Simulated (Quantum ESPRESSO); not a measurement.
# MnSe: spin-resolved density of states, part 2 of 2

Where do the states of the two spins of MnSe lie?

Quantum ESPRESSO 7.5; PBE; plane waves with GBRV 1.5 PBE potentials, no spin-orbit coupling.

So far, absolute magnetization (μB): step 2 (ground-state run) 17.5.

## (3) Post-processing

Level of this step: PBE; plane waves with GBRV 1.5 PBE potentials, no spin-orbit coupling, projections on orthogonalised atomic orbitals (Quantum ESPRESSO).

Input file projwfc.in:

```
&PROJWFC
  prefix = 'pwscf'
  outdir = './tmp'
  filpdos = 'pdos'
  ngauss = 0
  degauss = 0.01
  DeltaE = 0.05
  Emin = 1.09
  Emax = 15.09
/
```

Launch:

```
$ OMP_NUM_THREADS=1 mpirun -n 2 projwfc.x -nk 2 -in projwfc.in > projwfc.out
```

What it wrote:

```text
[banner, memory and clock lines left out]
Program PROJWFC v.7.5 starts

     [... lines left out ...]
     IMPORTANT: XC functional enforced from input :
     Exchange-correlation= PBE
                           (   1   4   3   4   0   0   0)
     Any further DFT definition will be discarded
     Please, verify this is what you really want

     G-vector sticks info

     Check: negative core charge=   -0.000028

     negative rho (up, down):  7.309E-04 7.308E-04

     Gaussian broadening (read from input): ngauss,degauss=   0    0.010000

     Calling projwave ....

  Problem Sizes
  natomwfc =           68
  nbnd     =           59
  nkstot   =           52
  npwx     =         4479
  nkb      =          144

     Atomic states used for projection
     (read from pseudopotential files):

     state #   1: atom   1 (Mn1), wfc  1 (l=0 m= 1)
     state #   2: atom   1 (Mn1), wfc  2 (l=1 m= 1)
     state #   3: atom   1 (Mn1), wfc  2 (l=1 m= 2)
     state #   4: atom   1 (Mn1), wfc  2 (l=1 m= 3)
     state #   5: atom   1 (Mn1), wfc  3 (l=0 m= 1)
     state #   6: atom   1 (Mn1), wfc  4 (l=2 m= 1)
     state #   7: atom   1 (Mn1), wfc  4 (l=2 m= 2)
     state #   8: atom   1 (Mn1), wfc  4 (l=2 m= 3)
     state #   9: atom   1 (Mn1), wfc  4 (l=2 m= 4)
     state #  10: atom   1 (Mn1), wfc  4 (l=2 m= 5)
     state #  11: atom   1 (Mn1), wfc  5 (l=1 m= 1)
     state #  12: atom   1 (Mn1), wfc  5 (l=1 m= 2)
     state #  13: atom   1 (Mn1), wfc  5 (l=1 m= 3)
     state #  14: atom   2 (Mn2), wfc  1 (l=0 m= 1)
     state #  15: atom   2 (Mn2), wfc  2 (l=1 m= 1)
     state #  16: atom   2 (Mn2), wfc  2 (l=1 m= 2)
     state #  17: atom   2 (Mn2), wfc  2 (l=1 m= 3)
     state #  18: atom   2 (Mn2), wfc  3 (l=0 m= 1)
     state #  19: atom   2 (Mn2), wfc  4 (l=2 m= 1)
     state #  20: atom   2 (Mn2), wfc  4 (l=2 m= 2)
     state #  21: atom   2 (Mn2), wfc  4 (l=2 m= 3)
     state #  22: atom   2 (Mn2), wfc  4 (l=2 m= 4)
     state #  23: atom   2 (Mn2), wfc  4 (l=2 m= 5)
     state #  24: atom   2 (Mn2), wfc  5 (l=1 m= 1)
[...]
state #  37: atom   3 (Mn1), wfc  5 (l=1 m= 1)
     state #  38: atom   3 (Mn1), wfc  5 (l=1 m= 2)
     state #  39: atom   3 (Mn1), wfc  5 (l=1 m= 3)
     state #  40: atom   4 (Mn2), wfc  1 (l=0 m= 1)
     state #  41: atom   4 (Mn2), wfc  2 (l=1 m= 1)
     state #  42: atom   4 (Mn2), wfc  2 (l=1 m= 2)
     state #  43: atom   4 (Mn2), wfc  2 (l=1 m= 3)
     state #  44: atom   4 (Mn2), wfc  3 (l=0 m= 1)
     state #  45: atom   4 (Mn2), wfc  4 (l=2 m= 1)
     state #  46: atom   4 (Mn2), wfc  4 (l=2 m= 2)
     state #  47: atom   4 (Mn2), wfc  4 (l=2 m= 3)
     state #  48: atom   4 (Mn2), wfc  4 (l=2 m= 4)
     state #  49: atom   4 (Mn2), wfc  4 (l=2 m= 5)
     state #  50: atom   4 (Mn2), wfc  5 (l=1 m= 1)
     state #  51: atom   4 (Mn2), wfc  5 (l=1 m= 2)
     state #  52: atom   4 (Mn2), wfc  5 (l=1 m= 3)
     state #  53: atom   5 (Se ), wfc  1 (l=0 m= 1)
     state #  54: atom   5 (Se ), wfc  2 (l=1 m= 1)
     state #  55: atom   5 (Se ), wfc  2 (l=1 m= 2)
     state #  56: atom   5 (Se ), wfc  2 (l=1 m= 3)
     state #  57: atom   6 (Se ), wfc  1 (l=0 m= 1)
     state #  58: atom   6 (Se ), wfc  2 (l=1 m= 1)
     state #  59: atom   6 (Se ), wfc  2 (l=1 m= 2)
     state #  60: atom   6 (Se ), wfc  2 (l=1 m= 3)
     state #  61: atom   7 (Se ), wfc  1 (l=0 m= 1)
     state #  62: atom   7 (Se ), wfc  2 (l=1 m= 1)
     state #  63: atom   7 (Se ), wfc  2 (l=1 m= 2)
     state #  64: atom   7 (Se ), wfc  2 (l=1 m= 3)
     state #  65: atom   8 (Se ), wfc  1 (l=0 m= 1)
     state #  66: atom   8 (Se ), wfc  2 (l=1 m= 1)
     state #  67: atom   8 (Se ), wfc  2 (l=1 m= 2)
     state #  68: atom   8 (Se ), wfc  2 (l=1 m= 3)

 [... projections of the bands left out ...]

Lowdin Charges:

     Atom #   1: total charge =  15.1797, s =  2.4603, p =  7.2380, d =  5.4814,
                 spin up      =   9.7739, s =  1.2562,
                 spin up      =   9.7739, p =  3.6445, pz=  1.2232, px=  1.2106, py=  1.2108,
                 spin up      =   9.7739, d =  4.8732, dz2=  0.9648, dxz=  0.9700, dyz=  0.9746, dx2-y2=  0.9809, dxy=  0.9829,
                 spin down    =   5.4059, s =  1.2041,
                 spin down    =   5.4059, p =  3.5935, pz=  1.2065, px=  1.1939, py=  1.1932,
                 spin down    =   5.4059, d =  0.6082, dz2=  0.1013, dxz=  0.1533, dyz=  0.1472, dx2-y2=  0.1056, dxy=  0.1008,
                 polarization =   4.3680, s =  0.0521, p =  0.0510, d =  4.2650,
     Atom #   2: total charge =  15.1797, s =  2.4603, p =  7.2380, d =  5.4814,
                 spin up      =   5.4058, s =  1.2041,
                 spin up      =   5.4058, p =  3.5935, pz=  1.2065, px=  1.1939, py=  1.1932,
                 spin up      =   5.4058, d =  0.6082, dz2=  0.1013, dxz=  0.1533, dyz=  0.1472, dx2-y2=  0.1056, dxy=  0.1008,
                 spin down    =   9.7739, s =  1.2562,
                 spin down    =   9.7739, p =  3.6445, pz=  1.2232, px=  1.2106, py=  1.2108,
                 spin down    =   9.7739, d =  4.8732, dz2=  0.9648, dxz=  0.9700, dyz=  0.9746, dx2-y2=  0.9809, dxy=  0.9829,
                 polarization =  -4.3680, s = -0.0521, p = -0.0510, d = -4.2650,
     Atom #   3: total charge =  15.1797, s =  2.4603, p =  7.2380, d =  5.4814,
                 spin up      =   9.7739, s =  1.2562,
                 spin up      =   9.7739, p =  3.6445, pz=  1.2232, px=  1.2106, py=  1.2108,
                 spin up      =   9.7739, d =  4.8732, dz2=  0.9648, dxz=  0.9700, dyz=  0.9746, dx2-y2=  0.9809, dxy=  0.9829,
                 spin down    =   5.4059, s =  1.2041,
                 spin down    =   5.4059, p =  3.5935, pz=  1.2065, px=  1.1939, py=  1.1932,
                 spin down    =   5.4059, d =  0.6082, dz2=  0.1013, dxz=  0.1533, dyz=  0.1472, dx2-y2=  0.1056, dxy=  0.1008,
                 polarization =   4.3680, s =  0.0521, p =  0.0510, d =  4.2650,
     Atom #   4: total charge =  15.1797, s =  2.4603, p =  7.2380, d =  5.4814,
                 spin up      =   5.4058, s =  1.2041,
                 spin up      =   5.4058, p =  3.5935, pz=  1.2065, px=  1.1939, py=  1.1932,
                 spin up      =   5.4058, d =  0.6082, dz2=  0.1013, dxz=  0.1533, dyz=  0.1472, dx2-y2=  0.1056, dxy=  0.1008,
                 spin down    =   9.7739, s =  1.2562,
                 spin down    =   9.7739, p =  3.6445, pz=  1.2232, px=  1.2106, py=  1.2108,
                 spin down    =   9.7739, d =  4.8732, dz2=  0.9648, dxz=  0.9700, dyz=  0.9746, dx2-y2=  0.9809, dxy=  0.9829,
                 polarization =  -4.3680, s = -0.0521, p = -0.0510, d = -4.2650,
     Atom #   5: total charge =   5.7780, s =  1.5549, p =  4.2231, d =  0.0000,
                 spin up      =   2.9122, s =  0.7840,
                 spin up      =   2.9122, p =  2.1281, pz=  0.7296, px=  0.7044, py=  0.6941,
                 spin up      =   2.9122, d =  0.0000, dz2=  0.0000, dxz=  0.0000, dyz=  0.0000, dx2-y2=  0.0000, dxy=  0.0000,
                 spin down    =   2.8659, s =  0.7709,
                 spin down    =   2.8659, p =  2.0950, pz=  0.7154, px=  0.6834, py=  0.6962,
                 spin down    =   2.8659, d =  0.0000, dz2=  0.0000, dxz=  0.0000, dyz=  0.0000, dx2-y2=  0.0000, dxy=  0.0000,
                 polarization =   0.0463, s =  0.0132, p =  0.0331, d =  0.0000,
     Atom #   6: total charge =   5.7780, s =  1.5549, p =  4.2231, d =  0.0000,
                 spin up      =   2.8659, s =  0.7709,
                 spin up      =   2.8659, p =  2.0950, pz=  0.7154, px=  0.6834, py=  0.6962,
                 spin up      =   2.8659, d =  0.0000, dz2=  0.0000, dxz=  0.0000, dyz=  0.0000, dx2-y2=  0.0000, dxy=  0.0000,
                 spin down    =   2.9121, s =  0.7840,
                 spin down    =   2.9121, p =  2.1281, pz=  0.7296, px=  0.7044, py=  0.6941,
                 spin down    =   2.9121, d =  0.0000, dz2=  0.0000, dxz=  0.0000, dyz=  0.0000, dx2-y2=  0.0000, dxy=  0.0000,
                 polarization =  -0.0463, s = -0.0132, p = -0.0331, d =  0.0000,
     Atom #   7: total charge =   5.7718, s =  1.5514, p =  4.2204, d =  0.0000,
                 spin up      =   2.8859, s =  0.7757,
                 spin up      =   2.8859, p =  2.1102, pz=  0.7142, px=  0.6975, py=  0.6985,
                 spin up      =   2.8859, d =  0.0000, dz2=  0.0000, dxz=  0.0000, dyz=  0.0000, dx2-y2=  0.0000, dxy=  0.0000,
                 spin down    =   2.8859, s =  0.7757,
                 spin down    =   2.8859, p =  2.1102, pz=  0.7142, px=  0.6975, py=  0.6985,
                 spin down    =   2.8859, d =  0.0000, dz2=  0.0000, dxz=  0.0000, dyz=  0.0000, dx2-y2=  0.0000, dxy=  0.0000,
                 polarization =   0.0000, s =  0.0000, p =  0.0000, d =  0.0000,
     Atom #   8: total charge =   5.7718, s =  1.5514, p =  4.2204, d =  0.0000,
                 spin up      =   2.8859, s =  0.7757,
                 spin up      =   2.8859, p =  2.1102, pz=  0.7142, px=  0.6975, py=  0.6985,
                 spin up      =   2.8859, d =  0.0000, dz2=  0.0000, dxz=  0.0000, dyz=  0.0000, dx2-y2=  0.0000, dxy=  0.0000,
                 spin down    =   2.8859, s =  0.7757,
                 spin down    =   2.8859, p =  2.1102, pz=  0.7142, px=  0.6975, py=  0.6985,
                 spin down    =   2.8859, d =  0.0000, dz2=  0.0000, dxz=  0.0000, dyz=  0.0000, dx2-y2=  0.0000, dxy=  0.0000,
                 polarization =   0.0000, s =  0.0000, p =  0.0000, d =  0.0000,
     Spilling Parameter:   0.0022
```

Elapsed: 4.5 s, on 2 MPI ranks of Arm Neoverse V1, shared host; peak memory 0.2 GiB.

The density of states has structure finer than the step of the table below, so its rows give means over 1 eV, whole bins alone (the curve runs from -9.00 to 5.05 eV). Peaks (eV: height): up -4.3: 6.54, -2.7: 6.79, -1.6: 4.42, 1.2: 7.8; down -4.3: 6.54, -2.7: 6.79, -1.6: 4.42, 1.2: 7.8; Mn1 d up -2.7: 2.77, -1.6: 1.12; Mn1 d down 1.2: 3.4; Mn2 d up 1.2: 3.4.

Gaussian broadening of 0.136 eV on the SCF mesh. The density of states by energy, zero at the Fermi level; means over each step; 7 of 8 lines; values in states/eV/cell:

| energy (eV) | up | down | Mn1 d up | Mn1 d down | Mn2 d up | Mn2 d down | Se5 p up |
| --- | --- | --- | --- | --- | --- | --- | --- |
| -8 | 0 | 0 | 0 | 0 | 0 | 0 | 0 |
| -7 | 0.0245 | 0.0245 | 8.6e-4 | 3.0e-4 | 3.0e-4 | 8.6e-4 | 0.00567 |
| -6 | 2.03 | 2.03 | 0.0883 | 0.0194 | 0.0194 | 0.0883 | 0.336 |
| -5 | 2.32 | 2.32 | 0.221 | 0.0279 | 0.0279 | 0.221 | 0.344 |
| -4 | 5.42 | 5.42 | 1.05 | 0.0994 | 0.0994 | 1.05 | 0.576 |
| -3 | 5.23 | 5.23 | 1.72 | 0.143 | 0.143 | 1.72 | 0.225 |
| -2 | 3.83 | 3.83 | 1.17 | 0.111 | 0.111 | 1.17 | 0.220 |
| -1 | 2.15 | 2.15 | 0.443 | 0.102 | 0.102 | 0.443 | 0.257 |
| 0 | 1.52 | 1.52 | 0.174 | 0.285 | 0.285 | 0.174 | 0.164 |
| 1 | 5.14 | 5.14 | 0.0391 | 2.19 | 2.19 | 0.0391 | 0.0672 |
| 2 | 3.86 | 3.86 | 0.0210 | 1.46 | 1.46 | 0.0210 | 0.0849 |
| 3 | 1.27 | 1.27 | 0.00622 | 0.219 | 0.219 | 0.00622 | 0.0420 |
| 4 | 1.71 | 1.71 | 0.00807 | 0.0683 | 0.0683 | 0.00807 | 0.0811 |

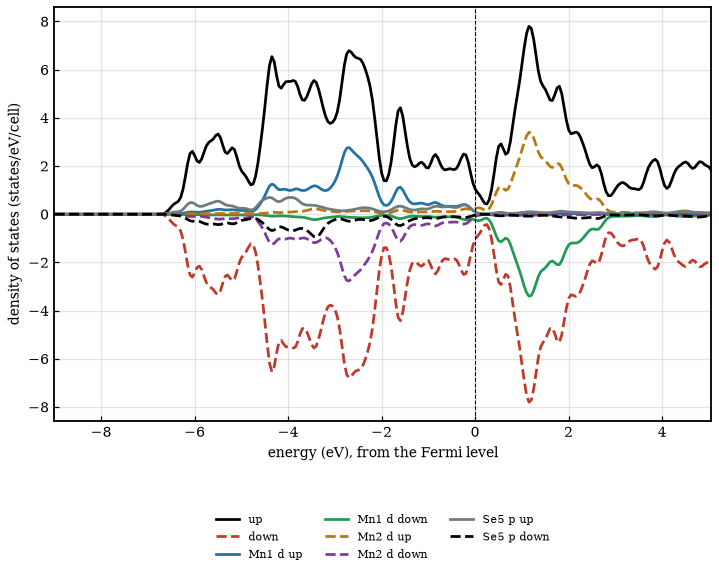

Density of states, plotted against energy. Down spins are drawn negative.

## (4) Results

| Property | Result |
| --- | --- |
| state | antiferromagnetic |
| largest moment in a sphere | 4.08 μB |

In words: Distinct peaks of the density of states (up) stand at -5.50, -4.35, -2.70, -1.60 and 1.15 eV; the one at 1.15 eV is strongest. These are Kohn–Sham states without spin–orbit coupling, on the mesh of the self-consistent run. The moments are opposed on like sites, so the totals of the two spins are equal and the projections on single atoms show the splitting. The smearing is not Fermi–Dirac, so its width is no temperature.

[Logs and program files are shortened in this print: banners, set-up blocks, solver, clock and traceback lines can be left out without a mark of their own.]

[Logs are printed without paths, hosts, clocks, repeated set-up lines and the standing remarks that a program may print on its own settings, such as how far it seeks lower states.]

[Hosts, paths, dates, database ids (printed as entryN), source tags and the programs' standing remarks are cut or masked in the printed files.]

[Where a cell is said to come from a database of computed structures, the database is the Materials Project.]
